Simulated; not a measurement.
## Quasiparticle gap of CsSn2Br5 (I4/mcm)

How far does one-shot GW move the LDA gap of CsSn2Br5 (I4/mcm)?

Main program and level: unnamed code; LDA, then G0W0 on it, plane waves, PAW.

**The experiments to reproduce.**

- Gap 3.2 eV: optical gap from absorption edge; UV-vis absorption spectroscopy; film (“Versatile vapor phase deposition approach to cesium tin bromide materials CsSnBr3, CsSn2Br5 and Cs2SnBr6”, 2020, pmc:9055831).

This is a report of a sequence of runs, with most program output left out.

**1. The starting structure**

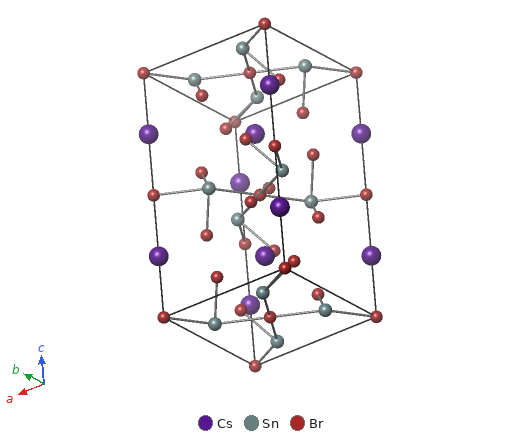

The cell as given, from a free direction (caesium purple, tin teal, bromine red). This picture shows the conventional cell, with its axes. Some periodic images of atoms are drawn too.

The cell and positions come from the Crystallography Open Database and are kept as given unless a step says otherwise. Spin-orbit coupling is left out unless a step names it. The default PAW set here is soft_2. Its files were made with PBE.

**2. Bands along the symmetry lines**

Levels along a band path, at the cheap level, show where the edges lie and whether the meshes to come will hold them.

This step: DFT, LDA, plane waves, PAW.

input.yaml

```yaml
crystal:
  lattice:
    - [-4.2415, 4.2415, 7.64]
    - [4.2415, -4.2415, 7.64]
    - [4.2415, 4.2415, -7.64]
  atoms:
    - { symbol: Cs, position: [0.75, 0.75, 0.0] }
    - { symbol: Cs, position: [0.25, 0.25, 0.0] }
    - { symbol: Sn, position: [0.8191, 0.3191, 0.1382] }
    - { symbol: Sn, position: [0.3191, 0.1809, 0.5] }
    - { symbol: Sn, position: [0.1809, 0.6809, 0.8618] }
    - { symbol: Sn, position: [0.6809, 0.8191, 0.5] }
    - { symbol: Br, position: [0.5, 0.5, 0.0] }
    - { symbol: Br, position: [0.0, 0.0, 0.0] }
    - { symbol: Br, position: [0.7886, 0.2886, 0.8204] }
    - { symbol: Br, position: [0.2886, 0.4682, 0.5] }
    - { symbol: Br, position: [0.4682, 0.9682, 0.1796] }
    - { symbol: Br, position: [0.9682, 0.7886, 0.5] }
    - { symbol: Br, position: [0.7114, 0.5318, 0.5] }
    - { symbol: Br, position: [0.2114, 0.7114, 0.1796] }
    - { symbol: Br, position: [0.0318, 0.2114, 0.5] }
    - { symbol: Br, position: [0.5318, 0.0318, 0.8204] }
kpoints:
  mp_grid: { grid: [4, 4, 4] }
  band_path:
    path:
      - [[0.0, 0.0, 0.0], [0.0, 0.0, 0.5], [0.25, 0.25, 0.25], [0.0, 0.5, 0.0], [0.0, 0.0, 0.0], [0.5, 0.5, -0.5], [0.32705348, 0.67294652, -0.32705348]]
      - [[-0.32705348, 0.32705348, 0.32705348], [0.0, 0.0, 0.0]]
      - [[0.0, 0.0, 0.5], [-0.15410695, 0.15410695, 0.5]]
      - [[0.5, 0.5, -0.15410695], [0.5, 0.5, -0.5]]
    npoints: 10
hamiltonian:
  xc: lda
scf:
  occupations: { method: fermi_dirac, width: 0.02 }
  n_extra_bands: 9
output:
  eigenvalues: true
  write_density: true
  write_potential: true
  elf: true
  volumetric_format: npy
```

On the command line:

```
dft run input.yaml --threads 3 --pin off --max-ram 92160MiB --backend cuda --events-out ev --progress --plain --runs-dir out --devices 1 --max-vram 13GiB  # rebuilt from the run's record
```

Elapsed: 9.7 s, on 1 × NVIDIA H100 80GB HBM3 (shared by 6 runs) with 3 threads of AMD EPYC 7R13 (Zen 3), shared host; peak memory 1.3 GiB; 14 s of CPU time.

Numbers from this step:

| Item | Value |
| --- | --- |
| filled bands | 72 |
| gap | 2.242 eV |
| valence top at | k = (0.500, 0.500, -0.223) |
| conduction bottom at | M |
| least direct gap | 2.471 eV |

The gap is indirect, with the least direct gap 0.23 eV higher.

Electronic bands along the path, in eV, zero at the top of the highest nominally filled band:

```tsv
point	band 69	band 70	band 71	band 72	band 73	band 74	band 75	band 76
Γ	-0.65	-0.56	-0.28	-0.28	2.26	2.89	3.40	3.54
X	-0.36	-0.31	-0.22	-0.07	2.58	2.58	3.52	3.59
P	-0.31	-0.31	-0.15	-0.15	2.58	2.58	3.63	3.63
N	-0.63	-0.63	-0.05	-0.05	3.33	3.33	3.47	3.47
Γ	-0.65	-0.56	-0.28	-0.28	2.26	2.89	3.40	3.54
M	-0.51	-0.36	-0.23	-0.23	2.24	2.68	2.92	3.57
S	-0.68	-0.49	-0.08	-0.04	2.97	3.19	3.25	3.58
jump to S0	-0.68	-0.49	-0.08	-0.04	2.97	3.19	3.25	3.58
Γ	-0.65	-0.56	-0.28	-0.28	2.26	2.89	3.40	3.54
jump to X	-0.36	-0.31	-0.22	-0.07	2.58	2.58	3.52	3.59
R	-0.57	-0.30	-0.21	-0.01	2.59	2.88	3.42	3.66
jump to G	-0.57	-0.30	-0.21	-0.01	2.59	2.88	3.42	3.66
M	-0.51	-0.36	-0.23	-0.23	2.24	2.68	2.92	3.57
```

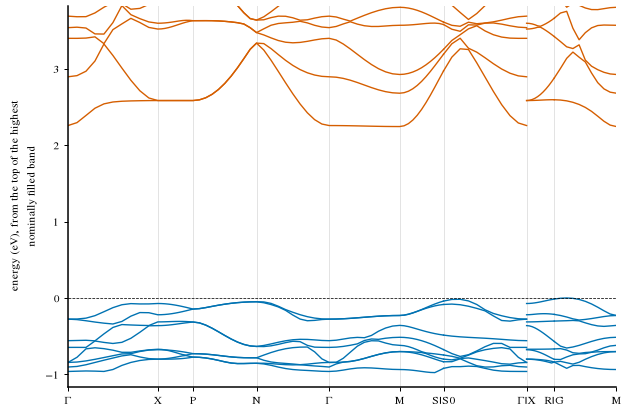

Electronic bands along the path; lines of filled and empty bands in two colours.

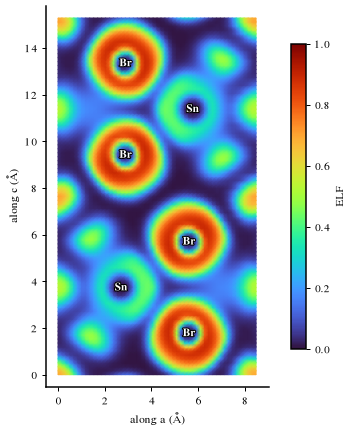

ELF in the ac plane of the conventional cell at fractional y = 0.160, with atoms of Sn and Br within 0.2 Å of it. It is the smooth field of the valence electrons, not physical close to the nuclei. The map starts off the cell's origin, so that atoms lie inside it.

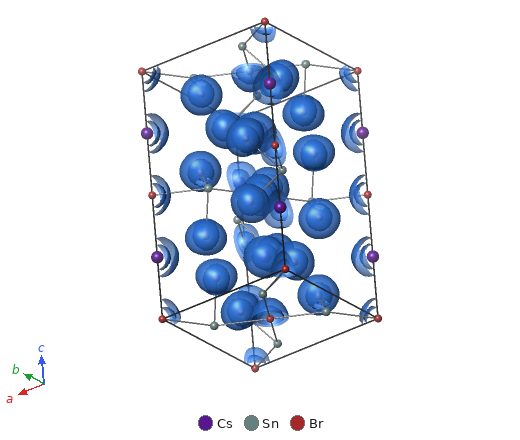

Surface of ELF = 0.82.

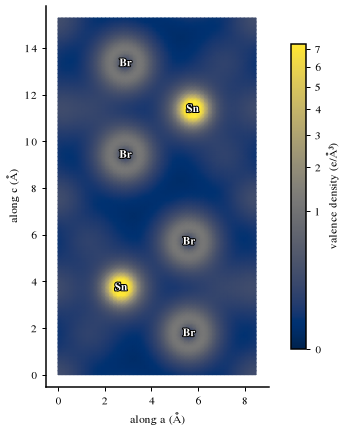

Valence density in the ac plane of the conventional cell at fractional y = 0.160, with atoms of Sn and Br within 0.2 Å of it. It is the smooth field of the valence electrons, not physical close to the nuclei. The map starts off the cell's origin, so that atoms lie inside it. The colour scale is stretched toward low values.

**3. The quasiparticle correction**

G0W0 replaces the xc potential by the self-energy, built once from these orbitals. Only a window of levels is corrected, while the sums run over the empty bands that the input names.

This step: G0W0 on LDA, plane waves, PAW.

input.yaml, the sections that differ from step 2:

```yaml
kpoints:
  mp_grid: { grid: [2, 2, 2] }
scf:
  occupations: { method: fixed }
gw:
  n_empty_bands: 1065
  ecut_chi: 90.0
  qp_bands: [v4, c4]
  qp_kpoints: band_edges
  screening: { model: contour_deformation }
# crystal, hamiltonian: as in step 2
# output: removed
```

It took 31 s on 1 × NVIDIA H100 80GB HBM3 (shared by 6 runs) with 3 threads; peak memory 3.2 GiB.

This step gave:

- bands summed: 1137
- RPA ε∞ on this mesh (eigenvalues): 3.628, 5.141, 5.141
- plane waves in the screening matrix: 1071
- q-points in the mesh: 8
- G0W0 gap on the mesh: 3.569 eV
- k of the valence top: 0, 0, -0.5
- k of the conduction bottom: -0.5, -0.5, -0.5
- starting gap on the mesh: 2.291 eV
- Z at the valence top: 0.7621
- Z at the conduction bottom: 0.7891
- least direct G0W0 gap on the computed points: 3.753 eV

The gap on the mesh goes from 2.29 eV to 3.57 eV, a correction of +1.28 eV, though a band edge has moved to another state. The start differs from the 2.24 eV found before because this mesh misses an edge.

Limits: finite bands, cutoff and mesh; no spin-orbit coupling. v1 is the top filled band, c1 the lowest empty one. Levels before and after the correction, in eV, zero at the valence-band top of each column:

```tsv
	conduction bottom	valence top
Kohn-Sham	2.29	0.00
G0W0	3.57	0.00
```

```tsv
	level	occupation	energy (eV)
Kohn-Sham	(0 0 -0.5) v3	2	-0.263
Kohn-Sham	(0 0 -0.5) v2	2	-0.169
Kohn-Sham	(0 0 -0.5) v1	2	-0.022
Kohn-Sham	(0 0 -0.5) c1-c2	0	2.632
Kohn-Sham	(0 0 -0.5) c3	0	3.567
Kohn-Sham	(-0.5 -0.5 -0.5) v3	2	-0.309
Kohn-Sham	(-0.5 -0.5 -0.5) v2-v1	2	-0.179
Kohn-Sham	(-0.5 -0.5 -0.5) c1	0	2.291
Kohn-Sham	(-0.5 -0.5 -0.5) c2	0	2.728
Kohn-Sham	(-0.5 -0.5 -0.5) c3	0	2.973
G0W0	(0 0 -0.5) v3	2	-0.301
G0W0	(0 0 -0.5) v2	2	-0.157
G0W0	(0 0 -0.5) v1	2	0.000
G0W0	(0 0 -0.5) c1-c2	0	3.923
G0W0	(0 0 -0.5) c3	0	4.881
G0W0	(-0.5 -0.5 -0.5) v3	2	-0.358
G0W0	(-0.5 -0.5 -0.5) v2-v1	2	-0.185
G0W0	(-0.5 -0.5 -0.5) c1	0	3.569
G0W0	(-0.5 -0.5 -0.5) c2	0	4.026
G0W0	(-0.5 -0.5 -0.5) c3	0	4.265
```

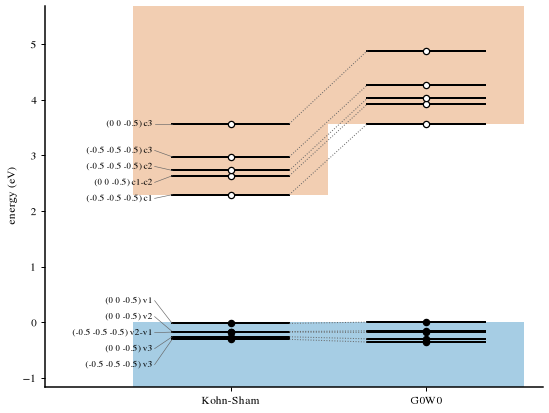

Levels before and after the correction. Shaded: valence and conduction bands. Filled marks are occupied levels, open marks empty ones.

The parts of the quasiparticle energy at the two band edges (eV; QP = start + Σx + Σc − Vxc):

```tsv
run	edge	start	Σx	Σc	Vxc	Z	QP
G0W0	valence top	3.21	-18.31	1.56	-16.23	0.76	2.69
G0W0	conduction bottom	5.52	-7.42	-3.58	-11.74	0.79	6.26
```

 Where G0W0 reorders the edges (G0W0), the two states listed lie further apart at the start than the starting gap.

**4. Spin-orbit coupling**

The many-body steps leave out spin-orbit coupling, so its effect is taken from a two-component run, with twice the bands.

This step: DFT, LDA with spin-orbit coupling, plane waves, PAW.

input.yaml, the sections that differ from step 3:

```yaml
kpoints:
  mp_grid: { grid: [4, 4, 4] }
  band_path:
    path:
      - [0.0, 0.0, 0.0]
      - [0.0, 0.0, 0.5]
      - [0.25, 0.25, 0.25]
      - [0.0, 0.5, 0.0]
      - [0.5, 0.5, -0.5]
      - [0.32705348, 0.67294652, -0.32705348]
      - [-0.32705348, 0.32705348, 0.32705348]
      - [-0.15410695, 0.15410695, 0.5]
      - [0.5, 0.5, -0.22328556]
      - [0.5, 0.5, -0.465410695]
    npoints: 1
scf:
  occupations: { method: fixed }
  n_extra_bands: 18
magnetization:
  noncollinear: true
  spin_orbit: true
output:
  eigenvalues: true
# crystal, hamiltonian: as in step 3
# gw: removed
```

Elapsed: 7.9 s, on 1 × NVIDIA H100 80GB HBM3 (shared by 6 runs) with 3 threads; peak memory 1.8 GiB.

This step gave:

- gap: 2.171 eV
- valence top at: k = (0.500, 0.500, -0.223)
- conduction bottom at: M
- least direct gap: 2.348 eV

The gap stands −0.07 eV against LDA.

With spin-orbit coupling the LDA gap goes from 2.242 eV to 2.171 eV, a change of −0.071 eV, read at the same corners and edge points and on the mesh. G0W0 puts an edge on another state, which the coupling shifts by another amount, so no sum is formed.

**5. Results**

| Quantity | Value |
| --- | --- |
| LDA gap | 2.24 eV, indirect |
| G0W0 gap on the mesh | 3.57 eV, from k = (0.000, 0.000, -0.500) to k = (-0.500, -0.500, -0.500) |
| GW settings | 2×2×2 mesh, 1065 empty bands, screening to 90 eV |
| known limits | not at the basis limit; no spin-orbit coupling |

In words: The correction moves the gap on the mesh from 2.29 eV to 3.57 eV (+1.28 eV). The two states that bound the G0W0 gap shift by −0.52 and +0.74 eV on the run's own scale. G0W0 reorders the edges: its gap runs from (0.000, 0.000, -0.500) to (-0.500, -0.500, -0.500), states that lie 2.31 eV apart in LDA. Like for like they move by +1.26 eV; the correction varies over the zone, so a rigid shift is only rough here. Z is 0.76 and 0.79 at the edges, as usual for well-defined quasiparticles. The GW step took 31 s, about 3.2 times the 9.7 s of the LDA step. Bands and cutoff are finite, so the gap is not at the basis limit. The miss can reach some tenths of an eV and take either sign; the mesh is an error of its own. Against experiment, by G0W0@LDA: the gap of 3.57 eV lies +0.37 eV from the measured 3.2 eV (optical, 2020). An exciton line or allowed optical edge lies below the quasiparticle gap by the binding energy; a forbidden edge can push the onset above it. The calculation has static nuclei and no excitons; a measured gap holds zero-point and thermal motion, which mostly lowers it. The many-body steps are scalar-relativistic: spin-orbit coupling is not in them.

[Paths, hosts, dates, memory and timing lines, banners, echoed tables and standing remarks are left out of the program output.]

[Logs are printed without paths, hosts, clocks, repeated set-up lines and the standing remarks that a program may print on its own settings, such as how far it seeks lower states.]

[Runs of the session that timed out or met a known fault of the program may be left out.]

[Cells called generated may have been cut or substituted from an entry of the Crystallography Open Database or the Materials Project.]

[Hosts, paths, dates, database ids (printed as entryN), source tags and the programs' standing remarks are cut or masked in the printed files.]
